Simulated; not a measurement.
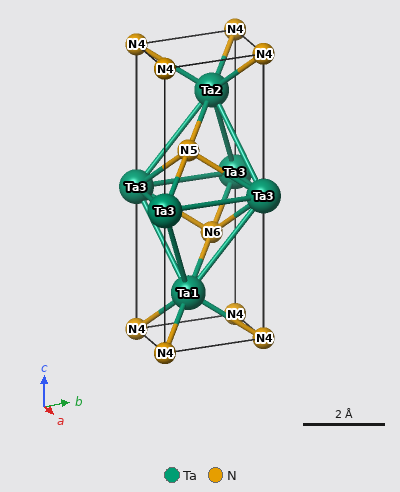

The starting structure (ball-and-stick view of the reduced cell, seen slightly off an axis; atoms are numbered from 1 in the order of the input). An atom can appear more than once, as a periodic image.

**TaN: geometry relaxation (part 1 of 2)**

TaN (Immm, 6 atoms in the cell), computed with DFT PBE, scalar-relativistic, plane waves, PAW, no spin polarisation.

The structure derives from an entry of the Crystallography Open Database. It belongs to a series of runs on one base structure; here: film's bulk on the substrate's plane, third vector and atoms relaxed. Figures and captions count atoms from 1; the log counts them from 0 in places.

**Input file**
```yaml
crystal:
  lattice:
    - [5.0976115221, 0.0, 0.0]
    - [0.0, 7.2091113503, 0.0]
    - [-2.5488057611, 0.0, 1.6772904033]
  atoms:
    - { symbol: Ta, position: [0.3333333333, 0.1666666667, 0.0] }
    - { symbol: Ta, position: [0.6666666667, 0.8333333333, 0.0] }
    - { symbol: Ta, position: [0.0, 0.5, 0.0] }
    - { symbol: "N", position: [0.0, 0.0, 0.0] }
    - { symbol: "N", position: [0.3333333333, 0.6666666667, 0.0] }
    - { symbol: "N", position: [0.6666666667, 0.3333333333, 0.0] }
basis:
  ecutwfc: 420
kpoints:
  mp_grid: { grid: [7, 5, 20] }
hamiltonian:
  xc: pbe
scf:
  occupations: { method: gaussian, width: 0.1 }
output:
  forces: true
  stress: true
  eigenvalues: true
relax:
  adjacent_minimum: "off"
  f_tol: 0.01
  max_steps: 50
  cell: { fix: [a, b, gamma], stress_tol: 0.1 }
```

Run on 8 threads of Intel Xeon (Sapphire Rapids), 64 GiB of memory available, shared host.

Launch command:
```bash
dft run input.yaml --threads 8 --pin off --max-ram 20480MiB --backend cpu --events-out ev --progress --plain --runs-dir out
```

**Log**
```
Warning: crystal.symmetry: narrowed to the stabiliser of the k-point mesh — unitary ops 12 → 6; excluded 6 operations that carry a point of the 7×5×20 mesh (shift [0, 0, 0]) off the mesh (the run samples exactly the mesh kpoints.mp_grid names, as under crystal.symmetry.detect: false, and its converged state has the mesh's symmetry, not the crystal's; ε∞, the Born charges and the force constants of a linear response (`dielectric:` by the response, `phonons.method: dfpt`) are averaged over those of the crystal's operations that the state keeps within a tolerance, where `mesh_tensors`, `unaveraged_element` or `gamma_mean_max_change_ev_ang2` stands beside them; a row that `dielectric.field_direction` solves alone is averaged likewise, with nothing beside; a Γ-centred mesh of equal divisions is mapped onto itself by every operation and keeps the whole group, as does a half-shifted one under kpoints.further_shifts: images)
Engine: dft, x86_64-unknown-linux-gnu
Pseudopotentials: kind: paw
Pseudopotential: Ta, paw, valence charge 13, recommended cutoff 420 eV (normal), Ta.paw
Pseudopotential: N, paw, valence charge 5, recommended cutoff 420 eV (normal), N.paw
Functional definition: PBE
  parameter kappa = 0.804
  parameter beta = 0.06672455060314922
  exchange = pbe_x(kappa = kappa, mu = beta*pi^2/3)
  correlation = pbe_c(beta = beta)
Crystal: 6 atoms, lattice volume = 61.639 Å³
Basis set: ecut = 420 eV, 1201 PW (Γ), exchange–correlation on 72×100×48 points (8 copies of the dense FFT grid, shifted against one another)
Bands: 33, of which v1, the nominal top of the filled ones, is band 27 counted from 1 (26 counted from 0)
Symmetry: 6 space group operations
k-points: 351 of 700
Non-local potential: Ta, projectors of the file, l = 0: 3, l = 1: 2, l = 2: 2, l = 3: 1
Non-local potential: N, projectors of the file, l = 0: 2, l = 1: 2, l = 2: 1
PAW form: soft (Blöchl's): semilocal exchange-correlation on the pseudo side does not see the compensation charge
PAW one-centre angular grid: Ta, 590 points (default); XC on 64 Gauss nodes
PAW one-centre angular grid: N, 110 points (default); XC on 64 Gauss nodes
Initial density: superposition of atomic densities (neutral atoms: chi_scale 0, normalization atom), corrected by the library's trained network
Initial wavefunctions: pseudopotential atomic-orbital guess
Functional: x = pbe(κ = 0.804, μ = 0.2195149727645171), c = pbe(β = 0.06672455060314922)
SCF iter   1: F=—  HF=-30953.086938 eV  |F-HF|=—  |Δ(HF+E_count)|=         —  Δρ=4.47e-3  dr2=5.32e-3  ethr=1.77e-3  ⟨swp⟩=5.4  Hψ=47026  notcnv=0
preconditioner: auto → Kerker (q_TF=auto, 2.669 Å⁻¹)  [metal: Δε(μ)=0.003 eV  Ē_g=9.845 eV  σ=0.100 eV  W_gap=0.02  n_scr=24 (ndim 8)  ℏωp=25.9 eV  f_vac=0.000  D(μ)=2.76/eV (n_scr^D=32)]
SCF iter   2: F=—  HF=-30953.086311 eV  |F-HF|=—  |Δ(HF+E_count)|=   6.27e-4  Δρ=2.59e-3  dr2=1.92e-3  ethr=9.85e-6  ⟨swp⟩=2.5  Hψ=22283  notcnv=0
SCF iter   3: F=—  HF=-30953.086430 eV  |F-HF|=—  |Δ(HF+E_count)|=   1.19e-4  Δρ=2.64e-4  dr2=1.81e-5  ethr=3.56e-6  ⟨swp⟩=2.3  Hψ=16838  notcnv=0
SCF iter   4: F=—  HF=-30953.086422 eV  |F-HF|=—  |Δ(HF+E_count)|=   7.76e-6  Δρ=6.37e-5  dr2=1.31e-6  ethr=3.36e-8  ⟨swp⟩=2.8  Hψ=20206  notcnv=0
SCF iter   5: F=—  HF=-30953.086422 eV  |F-HF|=—  |Δ(HF+E_count)|=   1.67e-7  Δρ=2.35e-5  dr2=3.14e-7  ethr=2.42e-9  ⟨swp⟩=2.0  Hψ=16483  notcnv=0
SCF iter   6: F=-30953.086422 eV  HF=-30953.086422 eV  |F-HF|=1.51e-8  |Δ(HF+E_count)|=   5.68e-8  Δρ=7.97e-6  dr2=2.76e-8  ethr=1.85e-10  ⟨swp⟩=8.2  Hψ=45215  notcnv=0
SCF 1 converged in 6 iterations: F = -30953.086422 eV  dr2 = 2.76e-8
  greatest PAW one-centre occupation: 0.999 electrons in one spin orbital (limit 2), on the Ta atom at site 2 (counted from 0), in its partial waves of l = 0
relax step   1: F+E_penalty+E_count = -30953.08642242 eV  Δ(F+E_penalty+E_count) = +0.000e0 eV  max|allowed force component| = 1.186e-25 eV/Å  Δτ_max = 0.0000 Å  P = +21.969 GPa  Ω = 61.639 Å³  fix = [a, b, gamma]  reactions: a +37.641, b +23.663 GPa; gamma -19.493 GPa/rad  (6 SCF iters, dr2 threshold 1.00e-7 eV, accepted)
Crystal: 6 atoms, lattice volume = 62.251 Å³
Basis set: ecut = 420 eV, 1217 PW (Γ), exchange–correlation on 72×100×48 points (8 copies of the dense FFT grid, shifted against one another)
Initial density: handed on by an earlier stage of this run
Initial wavefunctions: those handed on with the density
iter 1 solved again at ethr=6.60e-6 eV; its pass at ethr=3.10e-3 eV (dr2=3.56e-3 eV) is discarded
SCF iter   1: F=—  HF=-30953.098201 eV  |F-HF|=—  |Δ(HF+E_count)|=         —  Δρ=2.70e-3  dr2=3.74e-3  ethr=6.60e-6  ⟨swp⟩=1.8  Hψ=62930  notcnv=0
preconditioner: auto → Kerker (q_TF=auto, 2.664 Å⁻¹)  [metal: Δε(μ)=0.000 eV  Ē_g=9.753 eV  σ=0.100 eV  W_gap=0.00  n_scr=24 (ndim 8)  ℏωp=25.8 eV  f_vac=0.000  D(μ)=2.84/eV (n_scr^D=32)]
SCF iter   2: F=—  HF=-30953.097408 eV  |F-HF|=—  |Δ(HF+E_count)|=   7.93e-4  Δρ=1.20e-3  dr2=5.89e-4  ethr=6.60e-6  ⟨swp⟩=2.0  Hψ=16126  notcnv=0
SCF iter   3: F=—  HF=-30953.097279 eV  |F-HF|=—  |Δ(HF+E_count)|=   1.29e-4  Δρ=4.81e-4  dr2=1.12e-4  ethr=1.09e-6  ⟨swp⟩=1.2  Hψ=11653  notcnv=0
SCF iter   4: F=—  HF=-30953.097251 eV  |F-HF|=—  |Δ(HF+E_count)|=   2.83e-5  Δρ=6.88e-5  dr2=1.58e-6  ethr=2.07e-7  ⟨swp⟩=2.6  Hψ=18304  notcnv=0
SCF iter   5: F=-30953.097251 eV  HF=-30953.097251 eV  |F-HF|=4.65e-9  |Δ(HF+E_count)|=   1.53e-7  Δρ=8.54e-6  dr2=2.99e-8  ethr=1.11e-9  ⟨swp⟩=6.0  Hψ=47654  notcnv=0
SCF 2 converged in 5 iterations: F = -30953.097251 eV  dr2 = 2.99e-8
relax step   2: F+E_penalty+E_count = -30953.09725074 eV  Δ(F+E_penalty+E_count) = -1.083e-2 eV  max|allowed force component| = 1.175e-25 eV/Å  Δτ_max = 0.0000 Å  P = +18.618 GPa  Ω = 62.251 Å³  energy of the carried Pulay correction = -1.857e-3 eV  fix = [a, b, gamma]  reactions: a +34.306, b +19.631 GPa; gamma -19.811 GPa/rad  (5 SCF iters, dr2 threshold 6.00e-7 eV, accepted)
Crystal: 6 atoms, lattice volume = 62.700 Å³
Basis set: ecut = 420 eV, 1221 PW (Γ), exchange–correlation on 72×100×48 points (8 copies of the dense FFT grid, shifted against one another)
iter 1 solved again at ethr=3.37e-6 eV; its pass at ethr=3.10e-3 eV (dr2=1.82e-3 eV) is discarded
SCF iter   1: F=—  HF=-30953.099239 eV  |F-HF|=—  |Δ(HF+E_count)|=         —  Δρ=1.94e-3  dr2=1.91e-3  ethr=3.37e-6  ⟨swp⟩=2.0  Hψ=61769  notcnv=0
preconditioner: auto → Kerker (q_TF=auto, 2.661 Å⁻¹)  [metal: Δε(μ)=0.001 eV  Ē_g=9.695 eV  σ=0.100 eV  W_gap=0.00  n_scr=24 (ndim 8)  ℏωp=25.7 eV  f_vac=0.000  D(μ)=2.76/eV (n_scr^D=30)]
SCF iter   2: F=—  HF=-30953.098843 eV  |F-HF|=—  |Δ(HF+E_count)|=   3.97e-4  Δρ=8.76e-4  dr2=3.02e-4  ethr=3.37e-6  ⟨swp⟩=2.0  Hψ=16130  notcnv=0
SCF iter   3: F=—  HF=-30953.098779 eV  |F-HF|=—  |Δ(HF+E_count)|=   6.35e-5  Δρ=3.50e-4  dr2=5.71e-5  ethr=5.60e-7  ⟨swp⟩=1.2  Hψ=11650  notcnv=0
SCF iter   4: F=—  HF=-30953.098765 eV  |F-HF|=—  |Δ(HF+E_count)|=   1.36e-5  Δρ=4.79e-5  dr2=7.52e-7  ethr=1.06e-7  ⟨swp⟩=2.5  Hψ=17927  notcnv=0
SCF iter   5: F=-30953.098766 eV  HF=-30953.098766 eV  |F-HF|=4.47e-10  |Δ(HF+E_count)|=   1.10e-7  Δρ=5.90e-6  dr2=1.27e-8  ethr=1.11e-9  ⟨swp⟩=5.6  Hψ=46061  notcnv=0
SCF 3 converged in 5 iterations: F = -30953.098766 eV  dr2 = 1.27e-8
relax step   3: F+E_penalty+E_count = -30953.09876561 eV  Δ(F+E_penalty+E_count) = -1.515e-3 eV  max|allowed force component| = 2.430e-26 eV/Å  Δτ_max = 0.0000 Å  P = +16.280 GPa  Ω = 62.700 Å³  energy of the carried Pulay correction = -3.208e-3 eV  fix = [a, b, gamma]  reactions: a +31.928, b +16.833 GPa; gamma -20.036 GPa/rad  (5 SCF iters, dr2 threshold 6.00e-7 eV, accepted)
Crystal: 6 atoms, lattice volume = 62.725 Å³
iter 1 solved again at ethr=3.45e-8 eV; its pass at ethr=3.10e-3 eV (dr2=1.86e-5 eV) is discarded
SCF iter   1: F=—  HF=-30953.098730 eV  |F-HF|=—  |Δ(HF+E_count)|=         —  Δρ=1.98e-4  dr2=2.35e-5  ethr=3.45e-8  ⟨swp⟩=3.0  Hψ=61195  notcnv=0
preconditioner: auto → Kerker (q_TF=auto, 2.661 Å⁻¹)  [metal: Δε(μ)=0.003 eV  Ē_g=9.699 eV  σ=0.100 eV  W_gap=0.02  n_scr=24 (ndim 8)  ℏωp=25.7 eV  f_vac=0.000  D(μ)=2.76/eV (n_scr^D=28)]
SCF iter   2: F=—  HF=-30953.098723 eV  |F-HF|=—  |Δ(HF+E_count)|=   7.25e-6  Δρ=1.11e-4  dr2=8.12e-6  ethr=3.45e-8  ⟨swp⟩=2.3  Hψ=15332  notcnv=0
SCF iter   3: F=—  HF=-30953.098720 eV  |F-HF|=—  |Δ(HF+E_count)|=   2.64e-6  Δρ=3.54e-5  dr2=8.76e-7  ethr=1.50e-8  ⟨swp⟩=2.5  Hψ=17963  notcnv=0
SCF iter   4: F=-30953.098720 eV  HF=-30953.098720 eV  |F-HF|=4.11e-9  |Δ(HF+E_count)|=   2.31e-7  Δρ=9.84e-6  dr2=3.17e-8  ethr=1.07e-10  ⟨swp⟩=3.3  Hψ=48146  notcnv=0
SCF 4 converged in 4 iterations: F = -30953.098720 eV  dr2 = 3.17e-8
relax step   4: F+E_penalty+E_count = -30953.09871963 eV  Δ(F+E_penalty+E_count) = +4.597e-5 eV  max|allowed force component| = 1.733e-25 eV/Å  Δτ_max = 0.0000 Å  P = +16.156 GPa  Ω = 62.725 Å³  energy of the carried Pulay correction = -3.282e-3 eV  fix = [a, b, gamma]  reactions: a +31.798, b +16.683 GPa; gamma -20.048 GPa/rad  (4 SCF iters, dr2 threshold 5.75e-8 eV, accepted)
Initial wavefunctions: pseudopotential atomic-orbital guess (no wavefunctions were taken with the density)
iter 1 solved again at ethr=2.05e-8 eV; its pass at ethr=3.10e-3 eV (dr2=1.11e-5 eV) is discarded
SCF iter   1: F=—  HF=-30953.102487 eV  |F-HF|=—  |Δ(HF+E_count)|=         —  Δρ=2.46e-4  dr2=2.09e-6  ethr=2.05e-8  ⟨swp⟩=3.6  Hψ=81947  notcnv=0
preconditioner: auto → Kerker (q_TF=auto, 2.661 Å⁻¹)  [metal: Δε(μ)=0.003 eV  Ē_g=9.699 eV  σ=0.100 eV  W_gap=0.02  n_scr=24 (ndim 8)  ℏωp=25.7 eV  f_vac=0.000  D(μ)=2.76/eV (n_scr^D=32)]
SCF iter   2: F=—  HF=-30953.102534 eV  |F-HF|=—  |Δ(HF+E_count)|=   4.73e-5  Δρ=1.26e-4  dr2=4.93e-7  ethr=3.88e-9  ⟨swp⟩=2.0  Hψ=16014  notcnv=0
SCF iter   3: F=—  HF=-30953.102551 eV  |F-HF|=—  |Δ(HF+E_count)|=   1.68e-5  Δρ=2.30e-5  dr2=2.61e-8  ethr=9.12e-10  ⟨swp⟩=2.2  Hψ=16095  notcnv=0
SCF iter   4: F=—  HF=-30953.102552 eV  |F-HF|=—  |Δ(HF+E_count)|=   4.82e-7  Δρ=1.97e-6  dr2=7.41e-10  ethr=4.83e-11  ⟨swp⟩=2.0  Hψ=16765  notcnv=0
SCF iter   5: F=-30953.102552 eV  HF=-30953.102552 eV  |F-HF|=7.28e-12  |Δ(HF+E_count)|=   2.90e-9  Δρ=2.38e-7  dr2=2.74e-11  ethr=1.00e-12  ⟨swp⟩=4.6  Hψ=40791  notcnv=0
SCF 5 converged in 5 iterations: F = -30953.102552 eV  dr2 = 2.74e-11
relax step   5: F+E_penalty+E_count = -30953.10255156 eV  Δ(F+E_penalty+E_count) = -3.832e-3 eV  max|allowed force component| = 1.628e-26 eV/Å  Δτ_max = 0.0000 Å  P = +16.246 GPa  Ω = 62.725 Å³  fix = [a, b, gamma]  reactions: a +31.853, b +16.732 GPa; gamma -20.056 GPa/rad  stress off target by 1.58e-1 GPa on what of the cell is left free  SCF on the basis re-selected at this cell (its energy is not comparable with the rows above)  (5 SCF iters)
basis re-selected at this cell: Δ(F+E_penalty+E_count) = -3.832e-3 eV, ΔP = +0.090 GPa vs the last step (what re-selecting the basis moved, of the pressure what is left beyond the Pulay correction that the steps carried, after the strain that the cell walked since its last selection, with what the two solves' SCF thresholds leave and, on support functions, any second-order correction that the steps lacked; it is no measure of the basis error at this ecutwfc). This SCF's stress stands 1.58e-1 GPa from its target on what of the cell is left free (relax.cell.stress_tol is 1.00e-1 GPa) and its largest allowed force component is 1.63e-26 eV/Å (relax.f_tol is 1.00e-2 eV/Å): not within both, so this SCF does not close the relaxation
Crystal: 6 atoms, lattice volume = 62.763 Å³
iter 1 solved again at ethr=2.34e-8 eV; its pass at ethr=3.10e-3 eV (dr2=1.27e-5 eV) is discarded
SCF iter   1: F=—  HF=-30953.102462 eV  |F-HF|=—  |Δ(HF+E_count)|=         —  Δρ=1.58e-4  dr2=1.25e-5  ethr=2.34e-8  ⟨swp⟩=2.5  Hψ=59256  notcnv=0
preconditioner: auto → Kerker (q_TF=auto, 2.661 Å⁻¹)  [metal: Δε(μ)=0.002 eV  Ē_g=9.692 eV  σ=0.100 eV  W_gap=0.01  n_scr=24 (ndim 8)  ℏωp=25.7 eV  f_vac=0.000  D(μ)=2.74/eV (n_scr^D=24)]
SCF iter   2: F=—  HF=-30953.102457 eV  |F-HF|=—  |Δ(HF+E_count)|=   4.56e-6  Δρ=7.16e-5  dr2=1.99e-6  ethr=2.32e-8  ⟨swp⟩=2.0  Hψ=16057  notcnv=0
SCF iter   3: F=—  HF=-30953.102457 eV  |F-HF|=—  |Δ(HF+E_count)|=   4.03e-7  Δρ=2.84e-5  dr2=3.70e-7  ethr=3.68e-9  ⟨swp⟩=1.3  Hψ=11689  notcnv=0
SCF iter   4: F=-30953.102457 eV  HF=-30953.102457 eV  |F-HF|=9.46e-11  |Δ(HF+E_count)|=   8.93e-8  Δρ=3.92e-6  dr2=5.06e-9  ethr=1.16e-10  ⟨swp⟩=3.0  Hψ=45826  notcnv=0
SCF 6 converged in 4 iterations: F = -30953.102457 eV  dr2 = 5.06e-9
relax step   6: F+E_penalty+E_count = -30953.10245652 eV  Δ(F+E_penalty+E_count) = +9.504e-5 eV  max|allowed force component| = 1.183e-25 eV/Å  Δτ_max = 0.0000 Å  P = +16.053 GPa  Ω = 62.763 Å³  energy of the carried Pulay correction = -1.129e-4 eV  fix = [a, b, gamma]  reactions: a +31.658, b +16.510 GPa; gamma -20.082 GPa/rad  (4 SCF iters, dr2 threshold 6.28e-8 eV, accepted)
iter 1 solved again at ethr=2.22e-8 eV; its pass at ethr=3.10e-3 eV (dr2=1.20e-5 eV) is discarded
SCF iter   1: F=—  HF=-30953.102560 eV  |F-HF|=—  |Δ(HF+E_count)|=         —  Δρ=3.85e-5  dr2=2.50e-8  ethr=2.22e-8  ⟨swp⟩=3.6  Hψ=81752  notcnv=0
preconditioner: auto → Kerker (q_TF=auto, 2.661 Å⁻¹)  [metal: Δε(μ)=0.002 eV  Ē_g=9.693 eV  σ=0.100 eV  W_gap=0.01  n_scr=24 (ndim 8)  ℏωp=25.7 eV  f_vac=0.000  D(μ)=2.75/eV (n_scr^D=24)]
SCF iter   2: F=—  HF=-30953.102560 eV  |F-HF|=—  |Δ(HF+E_count)|=   1.62e-7  Δρ=1.96e-5  dr2=7.49e-9  ethr=4.63e-11  ⟨swp⟩=2.0  Hψ=19472  notcnv=0
SCF iter   3: F=—  HF=-30953.102561 eV  |F-HF|=—  |Δ(HF+E_count)|=   5.65e-7  Δρ=1.20e-6  dr2=6.00e-10  ethr=1.39e-11  ⟨swp⟩=2.3  Hψ=14759  notcnv=0
SCF iter   4: F=-30953.102561 eV  HF=-30953.102561 eV  |F-HF|=2.40e-10  |Δ(HF+E_count)|=  7.28e-11  Δρ=5.18e-7  dr2=5.80e-11  ethr=1.00e-12  ⟨swp⟩=5.1  Hψ=41396  notcnv=0
SCF 7 converged in 4 iterations: F = -30953.102561 eV  dr2 = 5.80e-11
relax step   7: F+E_penalty+E_count = -30953.10256058 eV  Δ(F+E_penalty+E_count) = -1.041e-4 eV  max|allowed force component| = 8.172e-26 eV/Å  Δτ_max = 0.0000 Å  P = +16.054 GPa  Ω = 62.763 Å³  fix = [a, b, gamma]  reactions: a +31.658, b +16.510 GPa; gamma -20.083 GPa/rad  stress off target by 1.45e-2 GPa on what of the cell is left free  SCF on the basis re-selected at this cell (its energy is not comparable with the rows above)  (4 SCF iters)
```

The PBE cell relaxation behind this (6 atoms in its input) took 24 s (wall time) on 8 threads of Intel Xeon Platinum 8488C (Sapphire Rapids). The machine was shared, so the time is rough. The program was a development build.
